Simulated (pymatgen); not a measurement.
# MnCr₂Se₄: X-ray and neutron lines compared

MnCr₂Se₄ in the monoclinic space group C2/m; a = 13.758 Å, b = 3.705 Å, c = 6.414 Å and β = 117.7° (computed by DFT). Both patterns were computed from this one structure by kinematic theory, for Co Kα radiation (1.7903 Å) and neutrons of 2.0775 Å (nuclear scattering alone). The axis d doesn’t depend on the wavelength, so lines of the same planes stand at the same place.

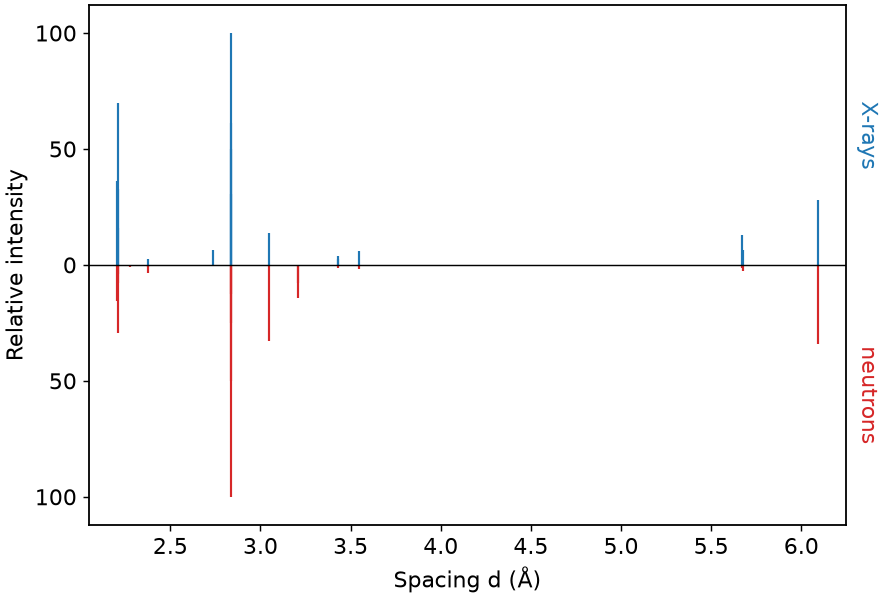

(111), at d = 2.839 Å, is the strongest line with both in the range shown. (311) goes from 70 % with X-rays to 29 % with neutrons. X-rays scatter from electrons, so Se with 34 of them outweighs Cr with 24, and the atoms' scattering falls off towards small d. Neutrons scatter from nuclei, without such a fall-off, and with scattering lengths that have nothing to do with the number of electrons: 8.0 fm for Se, −3.7 fm for Mn and 3.6 fm for Cr. The negative sign of Mn means a phase opposite to that of the other nuclei. Both patterns are scaled to their strongest line in the range shown; lines under about 1 % are missing. Whether MnCr₂Se₄ takes this structure at room conditions isn't tested here.

Measured cost of the runs behind these results (pymatgen, MnCr2Se4), all on 1 thread of Arm Neoverse V2, shared host:

| run | wall time |
| --- | --- |
| X-ray powder pattern | 1.2 s |
| neutron powder pattern | 1.3 s |
